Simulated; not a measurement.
# Ti: other elements on the same sites, part 2 of 3

Aim: put other elements on the sites of Ti (Ti → Ir; Ti → Zr), relax each crystal within the symmetry of the start, and see how size, gap and stability follow.

DFT r2SCAN, scalar-relativistic, plane waves, PAW. Earlier steps stand in the parts before.

**4. Rough relaxation on the coarse mesh (Ir)**

input.yaml reads:

```yaml
crystal:
  lattice:
    - [2.6920002854, 0.0, 0.0]
    - [-1.3460001427, 2.3313406341, 0.0]
    - [0.0, 0.0, 4.2511906881]
  atoms:
    - { symbol: Ir, position: [0.3333333333, 0.6666666667, 0.25] }
    - { symbol: Ir, position: [0.6666666667, 0.3333333333, 0.75] }
basis:
  ecutwfc: 500
kpoints:
  mp_grid: { grid: [12, 12, 6] }
hamiltonian:
  xc: r2scan
scf:
  occupations: { method: gaussian, width: 0.1 }
output:
  forces: true
  stress: true
  eigenvalues: true
relax:
  adjacent_minimum: "off"
  f_tol: 0.05
  max_steps: 60
  cell: { stress_tol: 0.5 }
```

Command:

```sh
> dft run input.yaml --threads 1 --pin off --max-ram 2560MiB --backend cpu --events-out ev --progress --plain --runs-dir out
```

The program printed:

```text
Warning: RAYON_NUM_THREADS=1 ignored (pool sized by the plan → 1); use --threads N
Engine: dft, x86_64-unknown-linux-gnu
Pseudopotentials: kind: paw
Pseudopotential: Ir, paw, valence charge 17, recommended cutoff 500 eV (meta_gga), Ir.paw
Functional definition: r2SCAN
  parameter k0 = 0.174
  parameter k1 = 0.065
  parameter a1 = 4.9479
  exchange = r2scan_x(k0 = k0, k1 = k1, a1 = a1)
  correlation = r2scan_c
Crystal: 2 atoms, lattice volume = 26.680 Å³
Basis set: ecut = 500 eV, 687 PW (Γ), exchange–correlation on 80×80×128 points (64 copies of the dense FFT grid, shifted against one another)
Bands: 21, of which v1, the nominal top of the filled ones, is band 17 counted from 1 (16 counted from 0)
Symmetry: 24 space group operations
Space group: P63/mmc (ITA 194), of the structure as read, at distance tolerance 3.0e-5 Å
k-points: 76 of 864
Non-local potential: Ir, projectors of the file, l = 0: 3, l = 1: 2, l = 2: 2, l = 3: 1
PAW form: soft (Blöchl's): semilocal exchange-correlation on the pseudo side does not see the compensation charge
PAW frozen core: Ir, regenerated for the run's functional (the file was generated under x = pbe(κ = 0.804, μ = 0.2195149727645171), c = pbe(β = 0.06672455060314922))
PAW one-centre angular grid: Ir, 590 points (default); XC on 160 Gauss nodes
Initial density: superposition of atomic densities (neutral atoms: chi_scale 0, normalization atom), corrected by the library's trained network
Initial wavefunctions: pseudopotential atomic-orbital guess
Functional: x = r2scan, c = r2scan; τ floored in thin density (d = 2e-4 eV/Å³)
SCF iter   1: F=—  HF=-23897.018433 eV  |F-HF|=—  |Δ(HF+E_count)|=         —  Δρ=1.26e-2  dr2=1.10e-2  dr2_τ=8.18e-2  ethr=1.77e-3  ⟨swp⟩=5.1  Hψ=6533  notcnv=0
preconditioner: auto → none  [metal: Δε(μ)=0.042 eV  Ē_g=9.110 eV  σ=0.100 eV  W_gap=0.23  n_scr=8 (ndim 8)  ℏωp=30.5 eV  f_vac=0.000  D(μ)=2.38/eV (n_scr^D=34)  sad-step TF]
SCF iter   2: F=—  HF=-23897.087207 eV  |F-HF|=—  |Δ(HF+E_count)|=   6.88e-2  Δρ=7.68e-3  dr2=4.68e-3  dr2_τ=6.20e-4  ethr=3.23e-5  ⟨swp⟩=2.0  Hψ=3088  notcnv=0  defer=11
SCF iter   3: F=—  HF=-23897.092653 eV  |F-HF|=—  |Δ(HF+E_count)|=   5.45e-3  Δρ=1.82e-3  dr2=8.42e-4  dr2_τ=1.13e-4  ethr=1.38e-5  ⟨swp⟩=2.4  Hψ=2540  notcnv=0  defer=11
SCF iter   4: F=—  HF=-23897.092544 eV  |F-HF|=—  |Δ(HF+E_count)|=   1.09e-4  Δρ=5.73e-4  dr2=6.95e-5  dr2_τ=5.02e-6  ethr=2.48e-6  ⟨swp⟩=2.0  Hψ=2206  notcnv=0  defer=11
SCF iter   5: F=—  HF=-23897.092670 eV  |F-HF|=—  |Δ(HF+E_count)|=   1.26e-4  Δρ=2.87e-4  dr2=1.86e-5  dr2_τ=1.28e-6  ethr=2.04e-7  ⟨swp⟩=2.0  Hψ=2267  notcnv=0  defer=11
SCF iter   6: F=—  HF=-23897.092697 eV  |F-HF|=—  |Δ(HF+E_count)|=   2.70e-5  Δρ=3.99e-5  dr2=3.65e-7  dr2_τ=1.28e-8  ethr=5.48e-8  ⟨swp⟩=2.1  Hψ=2364  notcnv=0  defer=11
SCF iter   7: F=-23897.092698 eV  HF=-23897.092698 eV  |F-HF|=1.43e-8  |Δ(HF+E_count)|=   5.03e-7  Δρ=1.13e-5  dr2=2.75e-8  dr2_τ=1.52e-9  ethr=2.94e-10  ⟨swp⟩=6.6  Hψ=7133  notcnv=0
SCF 1 converged in 7 iterations: F = -23897.092698 eV  dr2 = 2.75e-8
relax step   1: F+E_penalty+E_count = -23897.09269754 eV  Δ(F+E_penalty+E_count) = +0.000e0 eV  max|allowed force component| = 7.401e-17 eV/Å  Δτ_max = 0.0000 Å  P = +30.134 GPa  Ω = 26.680 Å³  (7 SCF iters, dr2 threshold 1.00e-7 eV, accepted)
Crystal: 2 atoms, lattice volume = 29.585 Å³
Basis set: ecut = 500 eV, 725 PW (Γ), exchange–correlation on 80×80×128 points (64 copies of the dense FFT grid, shifted against one another)
Initial density: handed on by an earlier stage of this run
Initial wavefunctions: those handed on with the density
iter 1 solved again at ethr=8.62e-5 eV; its pass at ethr=3.10e-3 eV (dr2=2.93e-2 eV) is discarded
SCF iter   1: F=—  HF=-23896.477052 eV  |F-HF|=—  |Δ(HF+E_count)|=         —  Δρ=1.05e-2  dr2=2.96e-2  dr2_τ=8.30e-1  ethr=8.62e-5  ⟨swp⟩=1.0  Hψ=8331  notcnv=0
preconditioner: auto → none  [metal: Δε(μ)=0.019 eV  Ē_g=7.875 eV  σ=0.100 eV  W_gap=0.11  n_scr=8 (ndim 8)  ℏωp=29.0 eV  f_vac=0.000  D(μ)=2.97/eV (n_scr^D=36)]
SCF iter   2: F=—  HF=-23897.238883 eV  |F-HF|=—  |Δ(HF+E_count)|=   7.62e-1  Δρ=8.50e-3  dr2=1.93e-2  dr2_τ=7.38e-3  ethr=8.62e-5  ⟨swp⟩=2.0  Hψ=3148  notcnv=0
SCF iter   3: F=—  HF=-23897.233043 eV  |F-HF|=—  |Δ(HF+E_count)|=   5.84e-3  Δρ=3.85e-3  dr2=3.33e-3  dr2_τ=5.33e-4  ethr=5.69e-5  ⟨swp⟩=1.8  Hψ=2637  notcnv=0
SCF iter   4: F=—  HF=-23897.232889 eV  |F-HF|=—  |Δ(HF+E_count)|=   1.54e-4  Δρ=1.97e-3  dr2=1.12e-3  dr2_τ=1.41e-4  ethr=9.80e-6  ⟨swp⟩=2.0  Hψ=2733  notcnv=0
SCF iter   5: F=—  HF=-23897.232643 eV  |F-HF|=—  |Δ(HF+E_count)|=   2.47e-4  Δρ=1.17e-3  dr2=3.96e-4  dr2_τ=2.52e-5  ethr=3.29e-6  ⟨swp⟩=1.0  Hψ=1589  notcnv=0
SCF iter   6: F=—  HF=-23897.232540 eV  |F-HF|=—  |Δ(HF+E_count)|=   1.03e-4  Δρ=5.69e-4  dr2=9.43e-5  dr2_τ=7.89e-6  ethr=1.17e-6  ⟨swp⟩=2.0  Hψ=2236  notcnv=0
SCF iter   7: F=—  HF=-23897.232519 eV  |F-HF|=—  |Δ(HF+E_count)|=   2.11e-5  Δρ=2.39e-4  dr2=1.65e-5  dr2_τ=1.66e-6  ethr=2.77e-7  ⟨swp⟩=2.4  Hψ=2314  notcnv=0
SCF iter   8: F=—  HF=-23897.232513 eV  |F-HF|=—  |Δ(HF+E_count)|=   5.31e-6  Δρ=5.64e-5  dr2=9.11e-7  dr2_τ=9.47e-8  ethr=4.85e-8  ⟨swp⟩=2.0  Hψ=2229  notcnv=0
SCF iter   9: F=-23897.232513 eV  HF=-23897.232513 eV  |F-HF|=5.44e-9  |Δ(HF+E_count)|=   3.00e-7  Δρ=5.45e-6  dr2=7.80e-9  dr2_τ=8.73e-10  ethr=5.88e-10  ⟨swp⟩=2.9  Hψ=6217  notcnv=0
SCF 2 converged in 9 iterations: F = -23897.232513 eV  dr2 = 7.80e-9
relax step   2: F+E_penalty+E_count = -23897.23251301 eV  Δ(F+E_penalty+E_count) = -1.398e-1 eV  max|allowed force component| = 1.850e-17 eV/Å  Δτ_max = 0.0000 Å  P = -12.421 GPa  Ω = 29.585 Å³  energy of the carried Pulay correction = -2.170e-3 eV  (9 SCF iters, dr2 threshold 2.00e-7 eV, accepted)
Crystal: 2 atoms, lattice volume = 28.680 Å³
Basis set: ecut = 500 eV, 713 PW (Γ), exchange–correlation on 80×80×128 points (64 copies of the dense FFT grid, shifted against one another)
iter 1 solved again at ethr=4.12e-6 eV; its pass at ethr=3.10e-3 eV (dr2=1.40e-3 eV) is discarded
SCF iter   1: F=—  HF=-23897.220086 eV  |F-HF|=—  |Δ(HF+E_count)|=         —  Δρ=2.07e-3  dr2=1.05e-3  dr2_τ=7.11e-2  ethr=4.12e-6  ⟨swp⟩=2.4  Hψ=9272  notcnv=0
preconditioner: auto → none  [metal: Δε(μ)=0.023 eV  Ē_g=8.340 eV  σ=0.100 eV  W_gap=0.13  n_scr=8 (ndim 8)  ℏωp=29.4 eV  f_vac=0.000  D(μ)=2.60/eV (n_scr^D=34)]
SCF iter   2: F=—  HF=-23897.277867 eV  |F-HF|=—  |Δ(HF+E_count)|=   5.78e-2  Δρ=1.24e-3  dr2=3.39e-4  dr2_τ=1.56e-4  ethr=3.08e-6  ⟨swp⟩=2.0  Hψ=2903  notcnv=0
SCF iter   3: F=—  HF=-23897.277788 eV  |F-HF|=—  |Δ(HF+E_count)|=   7.85e-5  Δρ=5.75e-4  dr2=4.58e-5  dr2_τ=7.20e-6  ethr=9.96e-7  ⟨swp⟩=2.2  Hψ=2363  notcnv=0
SCF iter   4: F=—  HF=-23897.277823 eV  |F-HF|=—  |Δ(HF+E_count)|=   3.48e-5  Δρ=2.66e-4  dr2=1.96e-5  dr2_τ=2.18e-6  ethr=1.35e-7  ⟨swp⟩=2.0  Hψ=2750  notcnv=0
SCF iter   5: F=—  HF=-23897.277818 eV  |F-HF|=—  |Δ(HF+E_count)|=   5.03e-6  Δρ=1.14e-4  dr2=3.60e-6  dr2_τ=2.20e-7  ethr=5.75e-8  ⟨swp⟩=2.7  Hψ=2321  notcnv=0
SCF iter   6: F=—  HF=-23897.277817 eV  |F-HF|=—  |Δ(HF+E_count)|=   9.69e-7  Δρ=4.45e-5  dr2=5.41e-7  dr2_τ=4.32e-8  ethr=1.06e-8  ⟨swp⟩=2.5  Hψ=2571  notcnv=0
SCF iter   7: F=-23897.277817 eV  HF=-23897.277817 eV  |F-HF|=3.47e-8  |Δ(HF+E_count)|=   1.39e-7  Δρ=1.41e-5  dr2=5.46e-8  dr2_τ=5.05e-9  ethr=5.88e-10  ⟨swp⟩=4.1  Hψ=5243  notcnv=0
SCF 3 converged in 7 iterations: F = -23897.277817 eV  dr2 = 5.46e-8
relax step   3: F+E_penalty+E_count = -23897.27781713 eV  Δ(F+E_penalty+E_count) = -4.530e-2 eV  max|allowed force component| = 1.249e-16 eV/Å  Δτ_max = 0.0000 Å  P = -2.041 GPa  Ω = 28.680 Å³  energy of the carried Pulay correction = -1.520e-3 eV  (7 SCF iters, dr2 threshold 2.00e-7 eV, accepted)
Crystal: 2 atoms, lattice volume = 28.491 Å³
Basis set: ecut = 500 eV, 701 PW (Γ), exchange–correlation on 80×80×128 points (64 copies of the dense FFT grid, shifted against one another)
iter 1 solved again at ethr=3.95e-7 eV; its pass at ethr=3.10e-3 eV (dr2=1.34e-4 eV) is discarded
SCF iter   1: F=—  HF=-23897.276374 eV  |F-HF|=—  |Δ(HF+E_count)|=         —  Δρ=9.05e-4  dr2=1.16e-4  dr2_τ=4.77e-3  ethr=3.95e-7  ⟨swp⟩=2.2  Hψ=9264  notcnv=0
preconditioner: auto → none  [metal: Δε(μ)=0.029 eV  Ē_g=8.364 eV  σ=0.100 eV  W_gap=0.16  n_scr=8 (ndim 8)  ℏωp=29.5 eV  f_vac=0.000  D(μ)=2.49/eV (n_scr^D=34)]
SCF iter   2: F=—  HF=-23897.280075 eV  |F-HF|=—  |Δ(HF+E_count)|=   3.70e-3  Δρ=4.78e-4  dr2=2.99e-5  dr2_τ=1.19e-5  ethr=3.40e-7  ⟨swp⟩=2.0  Hψ=2901  notcnv=0
SCF iter   3: F=—  HF=-23897.280069 eV  |F-HF|=—  |Δ(HF+E_count)|=   5.54e-6  Δρ=2.51e-4  dr2=4.08e-6  dr2_τ=5.40e-7  ethr=8.80e-8  ⟨swp⟩=2.3  Hψ=2415  notcnv=0
SCF iter   4: F=—  HF=-23897.280071 eV  |F-HF|=—  |Δ(HF+E_count)|=   2.41e-6  Δρ=5.18e-5  dr2=5.32e-7  dr2_τ=6.23e-8  ethr=1.20e-8  ⟨swp⟩=2.2  Hψ=2651  notcnv=0
SCF iter   5: F=-23897.280071 eV  HF=-23897.280071 eV  |F-HF|=6.02e-8  |Δ(HF+E_count)|=   6.81e-8  Δρ=2.03e-5  dr2=1.02e-7  dr2_τ=1.03e-8  ethr=5.88e-10  ⟨swp⟩=4.1  Hψ=5300  notcnv=0
SCF 4 converged in 5 iterations: F = -23897.280071 eV  dr2 = 1.02e-7
relax step   4: F+E_penalty+E_count = -23897.28007134 eV  Δ(F+E_penalty+E_count) = -2.254e-3 eV  max|allowed force component| = 1.480e-16 eV/Å  Δτ_max = 0.0000 Å  P = +0.372 GPa  Ω = 28.491 Å³  energy of the carried Pulay correction = -1.382e-3 eV  (5 SCF iters, dr2 threshold 2.00e-7 eV, accepted)
Crystal: 2 atoms, lattice volume = 28.515 Å³
iter 1 solved again at ethr=1.34e-8 eV; its pass at ethr=3.10e-3 eV (dr2=4.57e-6 eV) is discarded
SCF iter   1: F=—  HF=-23897.280028 eV  |F-HF|=—  |Δ(HF+E_count)|=         —  Δρ=2.45e-4  dr2=6.54e-6  dr2_τ=1.86e-4  ethr=1.34e-8  ⟨swp⟩=3.0  Hψ=8709  notcnv=0
preconditioner: auto → none  [metal: Δε(μ)=0.036 eV  Ē_g=8.347 eV  σ=0.100 eV  W_gap=0.20  n_scr=8 (ndim 8)  ℏωp=29.5 eV  f_vac=0.000  D(μ)=2.46/eV (n_scr^D=34)]
SCF iter   2: F=—  HF=-23897.280156 eV  |F-HF|=—  |Δ(HF+E_count)|=   1.29e-4  Δρ=1.20e-4  dr2=1.16e-6  dr2_τ=3.16e-7  ethr=1.34e-8  ⟨swp⟩=2.0  Hψ=2911  notcnv=0
SCF iter   3: F=-23897.280157 eV  HF=-23897.280156 eV  |F-HF|=7.06e-8  |Δ(HF+E_count)|=  5.35e-10  Δρ=5.30e-5  dr2=1.49e-7  dr2_τ=3.79e-8  ethr=5.88e-10  ⟨swp⟩=3.1  Hψ=6497  notcnv=0
SCF 5 converged in 3 iterations: F = -23897.280157 eV  dr2 = 1.49e-7
relax step   5: F+E_penalty+E_count = -23897.28015654 eV  Δ(F+E_penalty+E_count) = -8.520e-5 eV  max|allowed force component| = 9.714e-17 eV/Å  Δτ_max = 0.0000 Å  P = +0.051 GPa  Ω = 28.515 Å³  energy of the carried Pulay correction = -1.400e-3 eV  (3 SCF iters, dr2 threshold 2.00e-7 eV, accepted)
Basis set: ecut = 500 eV, 701 PW (Γ), exchange–correlation on 80×80×144 points (64 copies of the dense FFT grid, shifted against one another)
Initial wavefunctions: pseudopotential atomic-orbital guess (no wavefunctions were taken with the density)
iter 1 solved again at ethr=2.26e-8 eV; its pass at ethr=3.10e-3 eV (dr2=7.67e-6 eV) is discarded
SCF iter   1: F=—  HF=-23897.281559 eV  |F-HF|=—  |Δ(HF+E_count)|=         —  Δρ=5.29e-4  dr2=4.22e-6  dr2_τ=3.60e-5  ethr=2.26e-8  ⟨swp⟩=3.5  Hψ=10955  notcnv=0
preconditioner: auto → none  [metal: Δε(μ)=0.036 eV  Ē_g=8.348 eV  σ=0.100 eV  W_gap=0.20  n_scr=8 (ndim 8)  ℏωp=29.5 eV  f_vac=0.000  D(μ)=2.46/eV (n_scr^D=34)]
SCF iter   2: F=—  HF=-23897.281739 eV  |F-HF|=—  |Δ(HF+E_count)|=   1.80e-4  Δρ=2.60e-4  dr2=8.99e-7  dr2_τ=5.99e-6  ethr=1.24e-8  ⟨swp⟩=2.6  Hψ=2898  notcnv=0
SCF iter   3: F=—  HF=-23897.281808 eV  |F-HF|=—  |Δ(HF+E_count)|=   6.92e-5  Δρ=1.88e-5  dr2=2.47e-8  dr2_τ=2.99e-8  ethr=2.64e-9  ⟨swp⟩=2.0  Hψ=2285  notcnv=0
SCF iter   4: F=—  HF=-23897.281808 eV  |F-HF|=—  |Δ(HF+E_count)|=   2.43e-7  Δρ=5.62e-6  dr2=1.73e-9  dr2_τ=2.36e-9  ethr=5.88e-12  ⟨swp⟩=5.2  Hψ=6491  notcnv=0
SCF iter   5: F=-23897.281808 eV  HF=-23897.281808 eV  |F-HF|=1.96e-10  |Δ(HF+E_count)|=   1.56e-8  Δρ=1.03e-6  dr2=9.76e-11  dr2_τ=4.71e-11  ethr=5.08e-12  ⟨swp⟩=4.0  Hψ=5222  notcnv=0
SCF 6 converged in 5 iterations: F = -23897.281808 eV  dr2 = 9.76e-11
relax step   6: F+E_penalty+E_count = -23897.28180823 eV  Δ(F+E_penalty+E_count) = -1.652e-3 eV  max|allowed force component| = 7.864e-17 eV/Å  Δτ_max = 0.0000 Å  P = +0.085 GPa  Ω = 28.515 Å³  stress off target by 1.43e-1 GPa  SCF on the basis re-selected at this cell (its energy is not comparable with the rows above)  (5 SCF iters)
basis re-selected at this cell: Δ(F+E_penalty+E_count) = -1.652e-3 eV, ΔP = +0.034 GPa vs the last step (what re-selecting the basis moved, of the pressure what is left beyond the Pulay correction that the steps carried, after the strain that the cell walked since its last selection, with what the two solves' SCF thresholds leave and, on support functions, any second-order correction that the steps lacked; it is no measure of the basis error at this ecutwfc). The dense FFT grid was sized anew with the basis: this SCF ran on 20×20×36 points, the steps before it on 20×20×32, so part of this shift can come from that change (see relax.cell in the input reference). This SCF's stress stands 1.43e-1 GPa from its target on what of the cell is left free (relax.cell.stress_tol is 5.00e-1 GPa) and its largest allowed force component is 7.86e-17 eV/Å (relax.f_tol is 5.00e-2 eV/Å): within both
SCF converged after 5 iterations
Free energy (F): -23897.281808 eV
Harris-Foulkes:  -23897.281808 eV  (|F-HF|=1.96e-10)
Internal energy: -23897.269511 eV  (E = F + TS)
E sigma→0 (E₀):  -23897.275660 eV
Entropy (-TS):   -0.012297 eV (-6.149 meV/atom)
Fermi energy:    25.470306 eV
--- Per-component energies (eV) ---
  E_band       = -207.878772
  E_kinetic    = 1247.069750
  E_local      = -2151.517824  (includes V_loc(G=0)·N_el)
  E_nonlocal   = 147.954105
  E_hartree    = 826.813077
  E_xc         = -510.809497
  E_vxc        = -667.034379  (∫ρ·V_xc dr)
  E_paw        = -18499.448174  (= ΣΔE_a)
  E_vpaw       = -479.421988  (= ΣTr[D̂ρ^β])
  E_aug_tail   = -0.000017  (compensation charges beyond the density's cutoff)
  E_vtau       = 41.445247  (kinetic-family band-sum trace: ∫τ·v_τ [+ j·A + Jᵃ·Aᵃ] dr)
  E_ewald      = -4956.697143
  E_core_change = -0.633787  (= ΣΔE_core)
  E_smearing   = -0.012297  (= −TS)
  E_closure    = 0.000000  (closes the sum)
  Σ components = -23897.281808   (vs F -23897.281808, Δ=0.00e0)
--- Forces (eV/Å), atoms counted from 1 ---
  atom   1  Ir     0.00000000     0.00000000     0.00000000
  atom   2  Ir     0.00000000    -0.00000000     0.00000000
  max |Σ_I F_I| component: 2.78e-17 eV/Å
--- Stress (GPa, compression-positive) ---
        0.055176       0.000000       0.000000
        0.000000       0.055176       0.000000
        0.000000       0.000000       0.143400
  P = ⅓ Tr σ = 0.0846 GPa (0.846 kbar)
--- Band table (eV; the first three rows and the last of 76) ---
  k-point 0: bands = ["-69.5629", "-69.4902", "-26.2351", "-25.5177", "-25.5177", "-25.4085", "-25.4010", "-25.4010", "13.8996", "17.0075", "21.3298", "21.5044", "21.5044", "22.1564", "22.1564", "23.0529", "23.0529", "24.6309", "25.7489", "25.7489", "32.7841"]
  k-point 1: bands = ["-69.5580", "-69.4951", "-26.1819", "-25.5099", "-25.5099", "-25.4662", "-25.4089", "-25.4089", "14.2195", "17.0198", "21.1900", "21.3887", "21.3887", "22.0038", "22.0038", "23.4135", "23.4135", "23.5502", "25.7246", "25.7246", "34.3320"]
  k-point 2: bands = ["-69.5448", "-69.5084", "-26.0350", "-25.6219", "-25.4887", "-25.4887", "-25.4304", "-25.4304", "15.0948", "16.8865", "20.9017", "21.2893", "21.2893", "21.6754", "21.6754", "21.8016", "24.1798", "24.1798", "25.5144", "25.5144", "37.5193"]
  k-point 75: bands = ["-69.4722", "-69.4722", "-26.0664", "-26.0664", "-25.9012", "-25.9012", "-25.5639", "-25.5639", "18.9550", "18.9550", "19.8703", "19.8703", "21.1607", "21.1607", "22.9487", "22.9487", "25.8084", "25.8084", "32.9366", "32.9366", "33.6827"]
--- Relaxed structure (5 steps of the walk, 5 accepted, 1 SCFs on fresh bases) ---
  F+E_penalty+E_count = -23897.28180823 eV   max|allowed force component| = 7.864e-17 eV/Å   (the final SCF, on the basis selected at the relaxed cell)
  cell:  # Å, volume = 28.5147 Å³
    - [2.7216278677371406, 0.0, 0.0]
    - [-1.3608139338685703, 2.356998873108038, 0.0]
    - [0.0, 0.0, 4.4450940517534745]
  atoms:
    - { symbol: Ir, position: [0.3333333333333333, 0.6666666666666666, 0.25] }
    - { symbol: Ir, position: [0.6666666666666666, 0.3333333333333333, 0.75] }
```

Run time: 57 s. Hardware: 1 thread of Intel Xeon at 2.50GHz (Skylake/Cascade Lake), shared host; peak memory 0.42 GiB.

Relaxation path:

| step | E - E(step 1) (eV/cell) | largest force component (eV/Å) | pressure (GPa) | volume (Å³) |
| --- | --- | --- | --- | --- |
| 1 | 0.0000 | 0.0000 | 30.13 | 26.68 |
| 2 | -0.1398 | 0.0000 | -12.42 | 29.59 |
| 3 | -0.1851 | 0.0000 | -2.04 | 28.68 |
| 4 | -0.1874 | 0.0000 | 0.37 | 28.49 |
| 5 | -0.1875 | 0.0000 | 0.05 | 28.51 |
| 6 | -0.1891 | 0.0000 | 0.08 | 28.51 |

Step 1 is the start. Step 6 repeats the geometry before it on a plane-wave basis chosen anew for that cell, so its energy need not be comparable with the rows above.

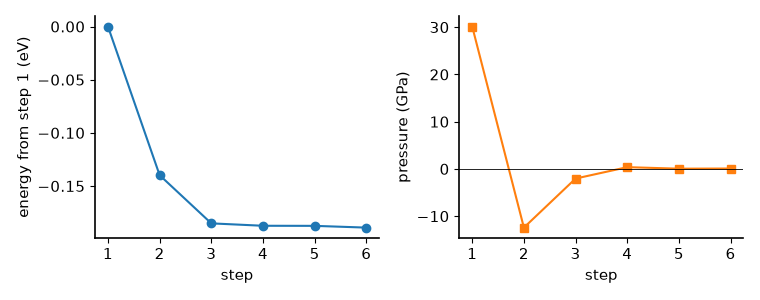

Energy and pressure along the relaxation.

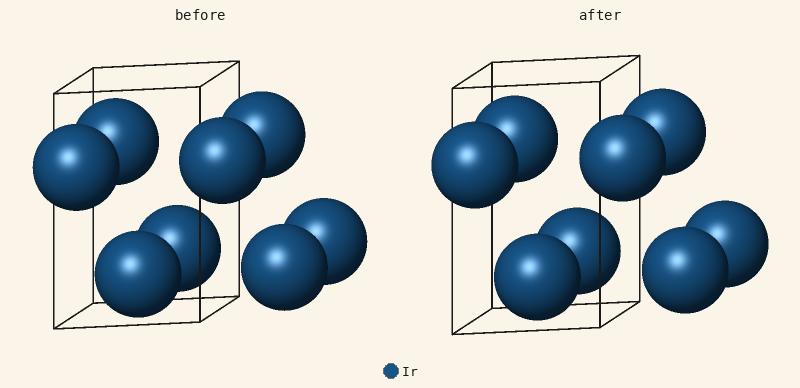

Before and after, at one scale.

|  | before | after | change |
| --- | --- | --- | --- |
| a (Å) | 2.692 | 2.722 | +1.1 % |
| b (Å) | 2.692 | 2.722 | +1.1 % |
| c (Å) | 4.251 | 4.445 | +4.6 % |
| volume (Å³/atom) | 13.34 | 14.26 | +6.9 % |
| shortest distance (Å) | 2.633 | 2.722 | +3.4 % |
| space group (0.01 Å) | P6_3/mmc | P6_3/mmc | same |

Forces and stress were held to the start's 24 operations: a distortion of lower symmetry was not tested.

**5. Relaxing cell and atoms (Ir)**

input.yaml reads:

```yaml
crystal:
  lattice:
    - [2.7216278677, 0.0, 0.0]
    - [-1.3608139339, 2.3569988731, 0.0]
    - [0.0, 0.0, 4.4450940518]
  atoms:
    - { symbol: Ir, position: [0.3333333333, 0.6666666667, 0.25] }
    - { symbol: Ir, position: [0.6666666667, 0.3333333333, 0.75] }
basis:
  ecutwfc: 500
kpoints:
  mp_grid: { grid: [18, 18, 10] }
hamiltonian:
  xc: r2scan
scf:
  occupations: { method: gaussian, width: 0.1 }
output:
  forces: true
  stress: true
  eigenvalues: true
relax:
  adjacent_minimum: "off"
  f_tol: 0.01
  max_steps: 60
  cell: { stress_tol: 0.1 }
```

Command:

```sh
> dft run input.yaml --threads 1 --pin off --max-ram 2560MiB --backend cpu --events-out ev --progress --plain --runs-dir out
```

The program printed, shortened:

```text
Warning: RAYON_NUM_THREADS=1 ignored (pool sized by the plan → 1); use --threads N
[...]
[... 3 set-up lines as earlier in the session ...]
[...]
Crystal: 2 atoms, lattice volume = 28.515 Å³
Basis set: ecut = 500 eV, 701 PW (Γ), exchange–correlation on 80×80×144 points (64 copies of the dense FFT grid, shifted against one another)
[...]
  cell:  # Å, volume = 28.5250 Å³
    - [2.729149033568579, 2.8947283279610986e-11, 1.2738795158427597e-30]
    - [-1.3645745168093588, 2.363512393769666, 1.0393608601245209e-19]
    - [1.49450421367633e-33, 1.9601438209381714e-19, 4.422216876976516]
  atoms:
    - { symbol: Ir, position: [0.3333333333333334, 0.6666666666666667, 0.25000000000000006] }
    - { symbol: Ir, position: [0.6666666666666667, 0.3333333333333334, 0.7500000000000001] }
```

Wall time 1.7 min (1 thread of Intel Xeon at 2.50GHz (Skylake/Cascade Lake), shared host); peak memory 0.51 GiB.

The steps of the relaxation:

```csv
step,E - E(step 1) (eV/cell),largest force component (eV/Å),pressure (GPa),volume (Å³)
1,0.0000,0.0000,0.10,28.51
2,-0.0008,0.0000,-0.12,28.54
3,-0.0015,0.0000,-0.01,28.52
4,-0.0015,0.0000,-0.01,28.52
```

Step 1 is the start. Step 4 repeats the geometry before it on a plane-wave basis chosen anew for that cell, so its energy need not be comparable with the rows above.

|  | before | after | change |
| --- | --- | --- | --- |
| a (Å) | 2.722 | 2.729 | +0.3 % |
| b (Å) | 2.722 | 2.729 | +0.3 % |
| c (Å) | 4.445 | 4.422 | -0.5 % |
| volume (Å³/atom) | 14.26 | 14.26 | 0.0 % |
| shortest distance (Å) | 2.722 | 2.715 | -0.2 % |
| space group (0.01 Å) | P6_3/mmc | P6_3/mmc | same |

Forces and stress were held to the start's 24 operations: a distortion of lower symmetry was not tested.

**6. Swap Ti → Zr**

Zr starts from the relaxed positions of Ti, with all lengths scaled by 1.064, a guess from tabulated radii.

[end of part 2 of 3]
